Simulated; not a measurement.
## Single-point calculation, with input and output: CH₃AlClLi

System: CH₃AlClLi.
Method: RKS wB97M-V/def2-TZVPP.

The geometry comes from this level: PBE0-D4/def2-TZVP.

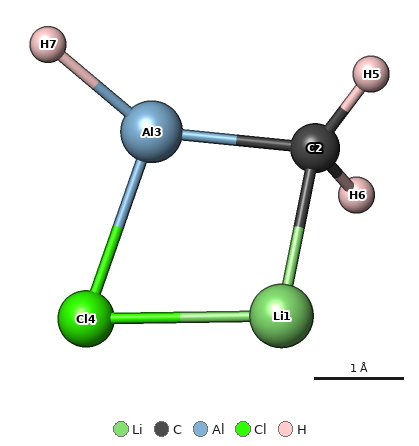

The structure as given in the input (ball-and-stick view, seen on its broad side; atoms are numbered from 1 in the order of the input). Sticks mark near contacts. Bond lengths as drawn: Al–C 1.85 Å, Al–Cl 2.24 Å, Al–H 1.58 Å, Cl–Li 2.34 Å, C–H 1.09 to 1.10 Å and C–Li 2.03 Å.

Input
```yaml
crystal:
  periodic: [false, false, false]
  atoms:
    - {symbol: Li, position_ang: [-0.846444, 0.706522, -1.405681]}
    - {symbol: C, position_ang: [-0.410952, 0.717546, 0.574865]}
    - {symbol: Al, position_ang: [0.738891, -0.672929, 0.165557]}
    - {symbol: Cl, position_ang: [-0.063805, -1.469331, -1.763117]}
    - {symbol: H, position_ang: [-0.140669, 1.450265, 1.332220]}
    - {symbol: H, position_ang: [-1.480495, 0.472388, 0.665968]}
    - {symbol: H, position_ang: [2.203474, -1.204463, 0.430190]}
basis:
  gaussian: {orbitals: def2-TZVPP}
hamiltonian: {xc: {name: wB97M-V}}
```

Launch command:
```bash
dft run in.yaml --threads 2 --pin off --events-out ev --progress --plain --max-ram 4352MiB
```

Output
```
Functional definition: wB97M-V
  name "wB97M-V"
  cite "Mardirossian & Head-Gordon, J. Chem. Phys. 144, 214110 (2016) doi:10.1063/1.4952647"
  cite "Becke, J. Chem. Phys. 107, 8554 (1997) doi:10.1063/1.475007"
  cite "Vydrov & Van Voorhis, J. Chem. Phys. 133, 244103 (2010) doi:10.1063/1.3521275"
  # Of w^i u^j: cxij and so on, Table III.
  parameter omega = 0.3/bohr
  parameter cx = 0.15
  parameter cx01 = 1.007
  parameter cx10 = 0.259
  parameter css00 = 0.443
  parameter css04 = -1.437
  parameter css10 = -4.535
  parameter css20 = -3.390
  parameter css43 = 4.278
  parameter cos00 = 1.000
  parameter cos10 = 1.358
  parameter cos20 = 2.924
  parameter cos21 = -8.812
  parameter cos60 = -1.390
  parameter cos61 = 9.142
  parameter b = 6.0
  parameter c = 0.01
  gx(w, u) = 1 - cx + cx01*u + cx10*w
  gss(w, u) = css00 + css04*u^4 + css10*w + css20*w^2 + css43*w^4*u^3
  gos(w, u) = cos00 + cos10*w + (cos20 + cos21*u)*w^2 + (cos60 + cos61*u)*w^6
  exchange = spin_sum(e_x_unif_sr(omega)*gx(b97_w, b97_u_x)) + cx*exact_x_sr(omega) + exact_x_lr(omega)
  correlation = spin_sum(e_c_pw_mod_same_spin*gss(b97_w, b97_u_same))
      + integral(e_c_pw_mod_opposite_spin*gos(b97_w_opposite, b97_u_opposite)) + vv10(b, c)
1084 factors; their error is unknown
269 factors; integrals over basis functions are off by at most 1.4e-5 eV
mean field evaluation 1: about -20403.8779 eV, gradient 5.5e1 eV
mean field evaluation 2: about -20402.6863 eV, gradient 5.4e1 eV
mean field evaluation 4: about -20411.1083 eV, gradient 1.8e0 eV
mean field evaluation 8: about -20411.1382 eV, gradient 4.0e-2 eV
mean field -20411.13822136 eV, -750.0954944685 hartree, gradient 8.9e-5 eV, S^2 0.000000; 0 other end points of the search recorded, 0 dependent functions left out
reference -20411.13828485 eV, -750.0954968016 hartree; 21, 21 occupied and 155, 155 virtual orbitals, 1084 factors
Total energy: -20411.13828485 eV, -750.0954968016 hartree
```

Key numbers

- outcome: converged
- total energy: −20411.1383 eV
- SCF solution under orbital rotations: stable
- hardware: 2 threads of Arm Neoverse V2, 23 GiB of memory available, shared host
- wall time: 8 s (CPU time 15 s)
- peak memory: 0.38 GiB
